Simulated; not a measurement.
**Geometry relaxation, with input and output: NbC63 (part 1 of 3)**

The run: geometry relaxation of NbC63 (defect cell, 64 atoms in the cell). Method and program: DFT PBE, scalar-relativistic, plane waves, PAW, spin-polarised.

The structure derives from an entry of the Crystallography Open Database.

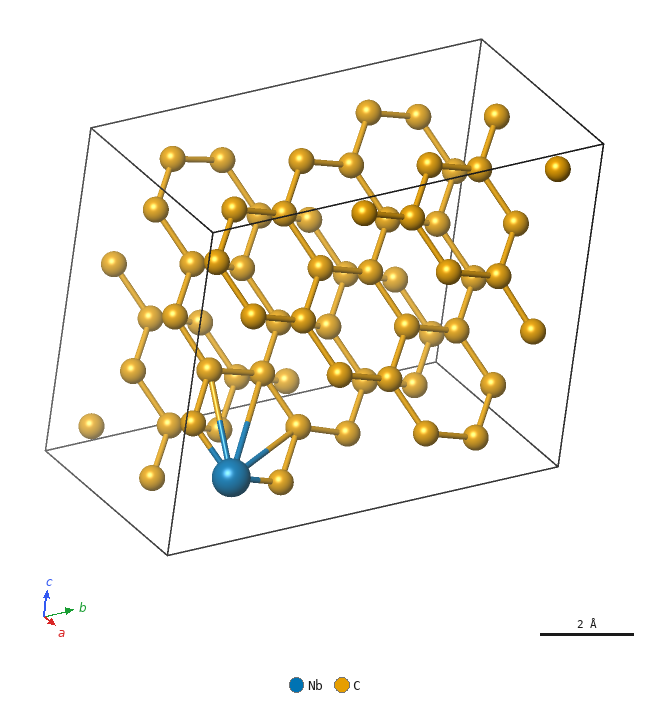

Figure 1. The structure as given in the input (ball-and-stick view of the cell of the calculation, seen slightly off an axis). An atom can appear more than once, as a periodic image.

Results in brief:

- outcome: converged
- electrons treated: 265
- free energy: −20354.4398 eV
- Fermi energy: 8.122 eV
- net moment of the cell: 0.00 μB
- integrated absolute moment: 0.00 μB
- final volume: 559.52 Å³
- largest force (length of the vector) at the end: 0.021 eV/Å
- hardware: 4 threads of Intel Xeon (Granite Rapids), 64 GiB of memory available, shared host
- wall time: 16 min (CPU time 63 min)
- peak memory: 3.9 GiB

The program warns: some starting moments were not kept.

Input:
```yaml
crystal:
  lattice:
    - [-4.912115, -2.836011, 6.694023]
    - [4.912115, -2.836011, 6.694023]
    - [0.0, 5.672022, 6.694023]
  atoms:
    - { symbol: Nb, position: [0.9193162649, 0.1690689993, 0.1684197865], spin: 0.5 }
    - { symbol: C, position: [0.418, 0.168, 0.168] }
    - { symbol: C, position: [0.6588475727, 0.421658538, 0.1716452578] }
    - { symbol: C, position: [0.918, 0.668, 0.168] }
    - { symbol: C, position: [0.6701268065, 0.1611219828, 0.4223355829] }
    - { symbol: C, position: [0.918, 0.418, 0.418] }
    - { symbol: C, position: [0.918, 0.168, 0.668] }
    - { symbol: C, position: [0.168, 0.418, 0.168] }
    - { symbol: C, position: [0.418, 0.668, 0.168] }
    - { symbol: C, position: [0.668, 0.918, 0.168] }
    - { symbol: C, position: [0.168, 0.168, 0.418] }
    - { symbol: C, position: [0.418, 0.418, 0.418] }
    - { symbol: C, position: [0.668, 0.668, 0.418] }
    - { symbol: C, position: [0.9178212294, 0.9133631969, 0.4160646296] }
    - { symbol: C, position: [0.418, 0.168, 0.668] }
    - { symbol: C, position: [0.668, 0.418, 0.668] }
    - { symbol: C, position: [0.918, 0.668, 0.668] }
    - { symbol: C, position: [0.668, 0.168, 0.918] }
    - { symbol: C, position: [0.9159998337, 0.4236105983, 0.9167178979] }
    - { symbol: C, position: [0.1696110345, 0.9169439247, 0.1647467099] }
    - { symbol: C, position: [0.168, 0.668, 0.418] }
    - { symbol: C, position: [0.418, 0.918, 0.418] }
    - { symbol: C, position: [0.168, 0.418, 0.668] }
    - { symbol: C, position: [0.418, 0.668, 0.668] }
    - { symbol: C, position: [0.668, 0.918, 0.668] }
    - { symbol: C, position: [0.1735568454, 0.164990654, 0.9151728294] }
    - { symbol: C, position: [0.418, 0.418, 0.918] }
    - { symbol: C, position: [0.668, 0.668, 0.918] }
    - { symbol: C, position: [0.918, 0.918, 0.918] }
    - { symbol: C, position: [0.168, 0.918, 0.668] }
    - { symbol: C, position: [0.168, 0.668, 0.918] }
    - { symbol: C, position: [0.418, 0.918, 0.918] }
    - { symbol: C, position: [0.582, 0.082, 0.082] }
    - { symbol: C, position: [0.8361751414, 0.331660275, 0.082728223], spin: 0.5 }
    - { symbol: C, position: [0.8315279494, 0.079738251, 0.3328259941], spin: 0.5 }
    - { symbol: C, position: [0.0822737986, 0.0829664769, 0.0798122215], spin: 0.5 }
    - { symbol: C, position: [0.332, 0.332, 0.082] }
    - { symbol: C, position: [0.582, 0.582, 0.082] }
    - { symbol: C, position: [0.832, 0.832, 0.082] }
    - { symbol: C, position: [0.332, 0.082, 0.332] }
    - { symbol: C, position: [0.577712459, 0.3355892284, 0.3346076347] }
    - { symbol: C, position: [0.832, 0.582, 0.332] }
    - { symbol: C, position: [0.582, 0.082, 0.582] }
    - { symbol: C, position: [0.832, 0.332, 0.582] }
    - { symbol: C, position: [0.832, 0.082, 0.832] }
    - { symbol: C, position: [0.082, 0.582, 0.082] }
    - { symbol: C, position: [0.332, 0.832, 0.082] }
    - { symbol: C, position: [0.082, 0.332, 0.332] }
    - { symbol: C, position: [0.332, 0.582, 0.332] }
    - { symbol: C, position: [0.582, 0.832, 0.332] }
    - { symbol: C, position: [0.082, 0.082, 0.582] }
    - { symbol: C, position: [0.332, 0.332, 0.582] }
    - { symbol: C, position: [0.582, 0.582, 0.582] }
    - { symbol: C, position: [0.832, 0.832, 0.582] }
    - { symbol: C, position: [0.332, 0.082, 0.832] }
    - { symbol: C, position: [0.582, 0.332, 0.832] }
    - { symbol: C, position: [0.832, 0.582, 0.832] }
    - { symbol: C, position: [0.0853782458, 0.8303673727, 0.3294098367] }
    - { symbol: C, position: [0.082, 0.582, 0.582] }
    - { symbol: C, position: [0.332, 0.832, 0.582] }
    - { symbol: C, position: [0.0846575062, 0.3289765303, 0.837140533] }
    - { symbol: C, position: [0.332, 0.582, 0.832] }
    - { symbol: C, position: [0.582, 0.832, 0.832] }
    - { symbol: C, position: [0.082, 0.832, 0.832] }
magnetization:
  spin_polarized: true
basis:
  ecutwfc: 420
  fft_grid_basis: typed
kpoints:
  mp_grid: { grid: [3, 3, 3] }
hamiltonian:
  xc: pbe
  pseudopotentials: { kind: paw }
scf:
  occupations: { method: gaussian, width: 0.05 }
output:
  forces: true
  stress: false
  eigenvalues: false
  bader: false
  write_density: false
  volumetric_format: npy
  populations: true
relax:
  adjacent_minimum: "off"
  max_steps: 30
  f_tol: 0.05
```

Launched with:
```bash
dft run input.yaml --threads 4 --pin off --max-ram 10240MiB --backend cpu --events-out ev --progress --plain --runs-dir out
```

The program's output:
```
settings of this run that can trade accuracy for cost: output.eigenvalues: false. Do not mix this run's numbers with those of runs without the same settings; the input reference describes each key
Engine: dft, x86_64-unknown-linux-gnu
Pseudopotentials: kind: paw
Pseudopotential: Nb, paw, valence charge 13, recommended cutoff 420 eV (normal), Nb.paw
Pseudopotential: C, paw, valence charge 4, recommended cutoff 420 eV (normal), C.paw
Functional definition: PBE
  parameter kappa = 0.804
  parameter beta = 0.06672455060314922
  exchange = pbe_x(kappa = kappa, mu = beta*pi^2/3)
  correlation = pbe_c(beta = beta)
Crystal: 64 atoms, lattice volume = 559.519 Å³
Basis set: ecut = 420 eV, 10931 PW (Γ), exchange–correlation on 120×120×120 points (8 copies of the dense FFT grid, shifted against one another)
Bands: 198, of which v1, the nominal top of the filled ones, is band 133 counted from 1 (132 counted from 0)
Symmetry: 1 space group operations
Space group: P1 (ITA 1), of the structure as read, at distance tolerance 8.2e-5 Å
Magnetic group: BNS 1.1 (UNI 1), of the structure as read, at distance tolerance 8.2e-5 Å
k-points: 14 of 27 (time reversal used)
Non-local potential: Nb, projectors of the file, l = 0: 3, l = 1: 2, l = 2: 2, l = 3: 1
Non-local potential: C, projectors of the file, l = 0: 2, l = 1: 2, l = 2: 1
PAW form: soft (Blöchl's): semilocal exchange-correlation on the pseudo side does not see the compensation charge
PAW one-centre angular grid: Nb, 590 points (default); XC on 64 Gauss nodes
PAW one-centre angular grid: C, 110 points (default); XC on 64 Gauss nodes
Initial density: superposition of atomic densities (chi_scale 0.1, normalization cell, long waves kept (reshape's long-wave potential 0.28 eV rms))
Starting moments: Σ|m| = 2 μB on 4 of 64 sites
Initial wavefunctions: pseudopotential atomic-orbital guess
Functional: x = pbe(κ = 0.804, μ = 0.2195149727645171), c = pbe(β = 0.06672455060314922)
SCF iter   1: F=—  HF=-20302.619040 eV  |F-HF|=—  |Δ(HF+E_count)|=         —  Δρ=7.10e-2 (↑6.81e-2 ↓7.10e-2)  dr2=1.02e2  dr2_m=2.23e-1  M=0.772 μB ∫|m|=0.837 μB  β_m=0.30  ethr=3.10e-3  ⟨swp⟩=5.0  Hψ=23471  notcnv=0  defer=1269
Mixer restart at iter 1: flushing history
preconditioner: auto → Kerker (q_TF=auto, 2.409 Å⁻¹)  [metal: Δε(μ)=0.031 eV  Ē_g=16.000 eV  σ=0.050 eV  W_gap=0.33  n_scr=142 (ndim 8)  ℏωp=25.2 eV  f_vac=0.000  D(μ)=8.20/eV (n_scr^D=50)]
spin=Collinear: Kerker preconditioning applied to the charge; magnetization (m = ρ↑ − ρ↓) channel mixes plain (no charge-response kernel on spin).
SCF iter   2: F=—  HF=-20315.403433 eV  |F-HF|=—  |Δ(HF+E_count)|=    1.28e1  Δρ=5.38e-2 (↑5.08e-2 ↓5.38e-2)  dr2=6.73e1  dr2_m=1.33e-1  M=0.786 μB ∫|m|=0.863 μB  β_m=0.65  ethr=3.10e-3  ⟨swp⟩=2.0  Hψ=10194  notcnv=0  defer=1650
SCF iter   3: F=—  HF=-20328.454523 eV  |F-HF|=—  |Δ(HF+E_count)|=    1.31e1  Δρ=1.02e-2 (↑1.02e-2 ↓1.02e-2)  dr2=7.94e0  dr2_m=3.68e-3  M=0.825 μB ∫|m|=1.058 μB  β_m=0.81  ethr=3.10e-3  ⟨swp⟩=3.5  Hψ=10589  notcnv=0  defer=1650
SCF iter   4: F=—  HF=-20327.974924 eV  |F-HF|=—  |Δ(HF+E_count)|=   4.80e-1  Δρ=6.11e-3 (↑6.11e-3 ↓5.86e-3)  dr2=1.19e0  dr2_m=2.79e-3  M=0.587 μB ∫|m|=0.992 μB  β_m=0.84  ethr=2.99e-3  ⟨swp⟩=2.6  Hψ=6642  notcnv=0  defer=1611
SCF iter   5: F=—  HF=-20328.128733 eV  |F-HF|=—  |Δ(HF+E_count)|=   1.54e-1  Δρ=2.65e-3 (↑2.62e-3 ↓2.65e-3)  dr2=2.27e-1  dr2_m=3.61e-4  M=0.596 μB ∫|m|=0.997 μB  β_m=0.88  ethr=4.50e-4  ⟨swp⟩=2.0  Hψ=9172  notcnv=0  defer=1616
SCF iter   6: F=—  HF=-20328.157497 eV  |F-HF|=—  |Δ(HF+E_count)|=         —  Δρ=1.03e-3 (↑1.03e-3 ↓9.84e-4)  dr2=4.13e-2  dr2_m=1.01e-4  M=0.563 μB ∫|m|=0.947 μB  β_m=0.88  ethr=8.57e-5  ⟨swp⟩=2.0  Hψ=9217  notcnv=0  defer=1616
Mixer restart at iter 6: flushing history
SCF iter   7: F=—  HF=-20328.165943 eV  |F-HF|=—  |Δ(HF+E_count)|=   8.45e-3  Δρ=5.55e-4 (↑5.26e-4 ↓5.55e-4)  dr2=1.71e-2  dr2_m=2.17e-5  M=0.569 μB ∫|m|=0.932 μB  β_m=0.94  ethr=1.56e-5  ⟨swp⟩=2.0  Hψ=7737  notcnv=0  defer=1616
SCF iter   8: F=—  HF=-20328.169486 eV  |F-HF|=—  |Δ(HF+E_count)|=   3.54e-3  Δρ=4.13e-4 (↑4.13e-4 ↓3.76e-4)  dr2=8.49e-3  dr2_m=5.80e-6  M=0.567 μB ∫|m|=0.916 μB  β_m=0.94  ethr=6.45e-6  ⟨swp⟩=2.0  Hψ=7963  notcnv=0  defer=1616
SCF iter   9: F=—  HF=-20328.169619 eV  |F-HF|=—  |Δ(HF+E_count)|=   1.33e-4  Δρ=1.33e-4 (↑1.33e-4 ↓1.16e-4)  dr2=1.37e-3  dr2_m=1.74e-6  M=0.573 μB ∫|m|=0.909 μB  β_m=0.97  ethr=3.20e-6  ⟨swp⟩=2.0  Hψ=8234  notcnv=0  defer=1616
SCF iter  10: F=—  HF=-20328.169508 eV  |F-HF|=—  |Δ(HF+E_count)|=   1.11e-4  Δρ=6.48e-5 (↑6.48e-5 ↓6.16e-5)  dr2=1.22e-4  dr2_m=3.98e-7  M=0.571 μB ∫|m|=0.906 μB  β_m=0.93  ethr=5.19e-7  ⟨swp⟩=2.1  Hψ=8235  notcnv=0  defer=1616
SCF iter  11: F=—  HF=-20328.169529 eV  |F-HF|=—  |Δ(HF+E_count)|=   2.16e-5  Δρ=2.54e-5 (↑2.46e-5 ↓2.54e-5)  dr2=2.43e-5  dr2_m=3.95e-8  M=0.571 μB ∫|m|=0.906 μB  β_m=0.97  ethr=4.62e-8  ⟨swp⟩=2.0  Hψ=9251  notcnv=0  defer=1616
SCF iter  12: F=-20328.169532 eV  HF=-20328.169534 eV  |F-HF|=2.31e-6  |Δ(HF+E_count)|=   4.56e-6  Δρ=1.22e-5 (↑1.22e-5 ↓1.20e-5)  dr2=6.82e-6  dr2_m=3.87e-9  M=0.571 μB ∫|m|=0.907 μB  ethr=9.18e-9  ⟨swp⟩=1.7  Hψ=15107  notcnv=0
SCF 1 converged in 12 iterations: F = -20328.169532 eV  dr2 = 6.82e-6
  greatest PAW one-centre occupation: 1.007 electrons in one spin orbital (limit 2), on the Nb atom at site 0 (counted from 0), in its partial waves of l = 1
relax step   1: F+E_penalty+E_count = -20328.16953156 eV  Δ(F+E_penalty+E_count) = +0.000e0 eV  max|allowed force component| = 3.416e1 eV/Å  Δτ_max = 0.0000 Å  (12 SCF iters, dr2 threshold 6.25e-5 eV, accepted)
Initial density: handed on by an earlier stage of this run
Starting moments: Σ|m| = 2 μB on 4 of 64 sites; this step starts from the density that it was given
Initial wavefunctions: those handed on with the density
iter 1 solved again at ethr=1.05e-3 eV; its pass at ethr=3.10e-3 eV (dr2=2.78e0 eV) is discarded
SCF iter   1: F=—  HF=-20338.299603 eV  |F-HF|=—  |Δ(HF+E_count)|=         —  Δρ=1.29e-2 (↑1.10e-2 ↓1.29e-2)  dr2=2.85e0  dr2_m=1.84e-2  M=0.525 μB ∫|m|=0.821 μB  β_m=0.30  ethr=1.05e-3  ⟨swp⟩=1.1  Hψ=24250  notcnv=0  defer=1426
preconditioner: auto → Kerker (q_TF=auto, 2.409 Å⁻¹)  [metal: Δε(μ)=0.020 eV  Ē_g=15.489 eV  σ=0.050 eV  W_gap=0.22  n_scr=142 (ndim 8)  ℏωp=25.2 eV  f_vac=0.002  D(μ)=8.84/eV (n_scr^D=50)]
spin=Collinear: Kerker preconditioning applied to the charge; magnetization (m = ρ↑ − ρ↓) channel mixes plain (no charge-response kernel on spin).
SCF iter   2: F=—  HF=-20340.635856 eV  |F-HF|=—  |Δ(HF+E_count)|=    2.34e0  Δρ=9.37e-3 (↑7.86e-3 ↓9.37e-3)  dr2=1.81e0  dr2_m=1.04e-2  M=0.520 μB ∫|m|=0.791 μB  β_m=0.65  ethr=1.05e-3  ⟨swp⟩=2.0  Hψ=6060  notcnv=0  defer=1531
SCF iter   3: F=—  HF=-20343.151380 eV  |F-HF|=—  |Δ(HF+E_count)|=    2.52e0  Δρ=2.21e-3 (↑2.08e-3 ↓2.21e-3)  dr2=3.76e-1  dr2_m=4.03e-4  M=0.477 μB ∫|m|=0.693 μB  β_m=0.82  ethr=6.84e-4  ⟨swp⟩=3.0  Hψ=10596  notcnv=0  defer=1628
SCF iter   4: F=—  HF=-20343.060568 eV  |F-HF|=—  |Δ(HF+E_count)|=   9.08e-2  Δρ=1.06e-3 (↑1.04e-3 ↓1.06e-3)  dr2=3.22e-2  dr2_m=3.25e-5  M=0.470 μB ∫|m|=0.658 μB  β_m=0.80  ethr=1.42e-4  ⟨swp⟩=2.8  Hψ=7391  notcnv=0  defer=1625
SCF iter   5: F=—  HF=-20343.076406 eV  |F-HF|=—  |Δ(HF+E_count)|=   1.58e-2  Δρ=3.67e-4 (↑3.67e-4 ↓3.64e-4)  dr2=3.97e-3  dr2_m=9.11e-6  M=0.476 μB ∫|m|=0.657 μB  β_m=0.90  ethr=1.22e-5  ⟨swp⟩=2.0  Hψ=9429  notcnv=0  defer=1623
SCF iter   6: F=—  HF=-20343.077909 eV  |F-HF|=—  |Δ(HF+E_count)|=   1.50e-3  Δρ=1.20e-4 (↑1.19e-4 ↓1.20e-4)  dr2=1.24e-3  dr2_m=1.39e-6  M=0.480 μB ∫|m|=0.660 μB  β_m=0.94  ethr=1.50e-6  ⟨swp⟩=2.0  Hψ=9270  notcnv=0  defer=1623
SCF iter   7: F=—  HF=-20343.077794 eV  |F-HF|=—  |Δ(HF+E_count)|=   1.15e-4  Δρ=5.86e-5 (↑5.59e-5 ↓5.86e-5)  dr2=3.31e-4  dr2_m=2.45e-7  M=0.483 μB ∫|m|=0.662 μB  β_m=0.97  ethr=4.68e-7  ⟨swp⟩=1.6  Hψ=5947  notcnv=0  defer=1623
SCF iter   8: F=—  HF=-20343.077793 eV  |F-HF|=—  |Δ(HF+E_count)|=   6.70e-7  Δρ=3.46e-5 (↑3.34e-5 ↓3.46e-5)  dr2=6.20e-5  dr2_m=1.69e-7  M=0.484 μB ∫|m|=0.664 μB  β_m=0.98  ethr=1.25e-7  ⟨swp⟩=2.0  Hψ=6931  notcnv=0  defer=1623
SCF iter   9: F=-20343.077772 eV  HF=-20343.077788 eV  |F-HF|=1.61e-5  |Δ(HF+E_count)|=   5.69e-6  Δρ=2.43e-5 (↑2.43e-5 ↓2.27e-5)  dr2=2.19e-5  dr2_m=7.60e-8  M=0.485 μB ∫|m|=0.666 μB  ethr=2.34e-8  ⟨swp⟩=2.0  Hψ=14906  notcnv=0
SCF 2 converged in 9 iterations: F = -20343.077772 eV  dr2 = 2.19e-5
  greatest PAW one-centre occupation: 0.997 electrons in one spin orbital (limit 2), on the Nb atom at site 0 (counted from 0), in its partial waves of l = 0
relax step   2: F+E_penalty+E_count = -20343.07777166 eV  Δ(F+E_penalty+E_count) = -1.491e1 eV  max|allowed force component| = 1.450e1 eV/Å  Δτ_max = 0.1974 Å  (9 SCF iters, dr2 threshold 1.00e-4 eV, accepted)
[... from here on the SCF iterations and repeated set-up lines of each step are left out, up to the last step ...]
SCF 3 converged in 10 iterations: F = -20347.611133 eV  dr2 = 4.33e-6
relax step   3: F+E_penalty+E_count = -20347.61113300 eV  Δ(F+E_penalty+E_count) = -4.533e0 eV  max|allowed force component| = 6.483e0 eV/Å  Δτ_max = 0.1909 Å  (10 SCF iters, dr2 threshold 1.00e-4 eV, accepted)
SCF 4 converged in 10 iterations: F = -20349.262100 eV  dr2 = 4.23e-7
relax step   4: F+E_penalty+E_count = -20349.26210043 eV  Δ(F+E_penalty+E_count) = -1.651e0 eV  max|allowed force component| = 7.005e0 eV/Å  Δτ_max = 0.1952 Å  (10 SCF iters, dr2 threshold 1.00e-4 eV, accepted)
SCF 5 converged in 8 iterations: F = -20350.969310 eV  dr2 = 1.80e-5
relax step   5: F+E_penalty+E_count = -20350.96930992 eV  Δ(F+E_penalty+E_count) = -1.707e0 eV  max|allowed force component| = 4.912e0 eV/Å  Δτ_max = 0.1953 Å  (8 SCF iters, dr2 threshold 1.00e-4 eV, accepted)
SCF 6 converged in 8 iterations: F = -20352.508000 eV  dr2 = 3.03e-5
relax step   6: F+E_penalty+E_count = -20352.50800008 eV  Δ(F+E_penalty+E_count) = -1.539e0 eV  max|allowed force component| = 3.394e0 eV/Å  Δτ_max = 0.1918 Å  (8 SCF iters, dr2 threshold 1.00e-4 eV, accepted)
SCF 7 converged in 9 iterations: F = -20353.532589 eV  dr2 = 5.89e-6
relax step   7: F+E_penalty+E_count = -20353.53258858 eV  Δ(F+E_penalty+E_count) = -1.025e0 eV  max|allowed force component| = 1.837e0 eV/Å  Δτ_max = 0.1949 Å  (9 SCF iters, dr2 threshold 1.00e-4 eV, accepted)
SCF 8 converged in 8 iterations: F = -20353.804712 eV  dr2 = 6.11e-7
relax step   8: F+E_penalty+E_count = -20353.80471220 eV  Δ(F+E_penalty+E_count) = -2.721e-1 eV  max|allowed force component| = 3.505e0 eV/Å  Δτ_max = 0.2000 Å  (8 SCF iters, dr2 threshold 1.00e-4 eV, accepted)
SCF 9 converged in 11 iterations: F = -20354.010325 eV  dr2 = 8.55e-7
relax step   9: F+E_penalty+E_count = -20354.01032487 eV  Δ(F+E_penalty+E_count) = -2.056e-1 eV  max|allowed force component| = 9.131e-1 eV/Å  Δτ_max = 0.1024 Å  (11 SCF iters, dr2 threshold 1.00e-4 eV, accepted)
SCF 10 converged in 10 iterations: F = -20354.242046 eV  dr2 = 7.04e-6
relax step  10: F+E_penalty+E_count = -20354.24204609 eV  Δ(F+E_penalty+E_count) = -2.317e-1 eV  max|allowed force component| = 9.231e-1 eV/Å  Δτ_max = 0.2000 Å  (10 SCF iters, dr2 threshold 5.66e-5 eV, accepted)
SCF 11 converged in 11 iterations: F = -20354.380853 eV  dr2 = 7.38e-6
relax step  11: F+E_penalty+E_count = -20354.38085284 eV  Δ(F+E_penalty+E_count) = -1.388e-1 eV  max|allowed force component| = 6.731e-1 eV/Å  Δτ_max = 0.1947 Å  (11 SCF iters, dr2 threshold 5.78e-5 eV, accepted)
SCF 12 converged in 8 iterations: F = -20353.974565 eV  dr2 = 1.29e-5
relax step  12: F+E_penalty+E_count = -20353.97456481 eV  Δ(F+E_penalty+E_count) = +4.063e-1 eV  max|allowed force component| = 2.544e0 eV/Å  Δτ_max = 0.2000 Å  (8 SCF iters, dr2 threshold 1.00e-4 eV, rejected (line search))
SCF 13 converged in 13 iterations: F = -20354.420101 eV  dr2 = 1.75e-9
relax step  13: F+E_penalty+E_count = -20354.42010067 eV  Δ(F+E_penalty+E_count) = -3.925e-2 eV  max|allowed force component| = 4.229e-1 eV/Å  Δτ_max = 0.1000 Å  (13 SCF iters, accepted)
SCF 14 converged in 9 iterations: F = -20354.414743 eV  dr2 = 6.58e-5
relax step  14: F+E_penalty+E_count = -20354.41474313 eV  Δ(F+E_penalty+E_count) = +5.358e-3 eV  max|allowed force component| = 2.302e-1 eV/Å  Δτ_max = 0.1000 Å  (9 SCF iters, dr2 threshold 7.06e-5 eV, rejected (line search))
SCF 15 converged in 12 iterations: F = -20354.436435 eV  dr2 = 2.64e-8
relax step  15: F+E_penalty+E_count = -20354.43643524 eV  Δ(F+E_penalty+E_count) = -1.633e-2 eV  max|allowed force component| = 2.226e-1 eV/Å  Δτ_max = 0.0475 Å  (12 SCF iters, accepted)
SCF 16 converged in 8 iterations: F = -20354.439806 eV  dr2 = 1.18e-6
```
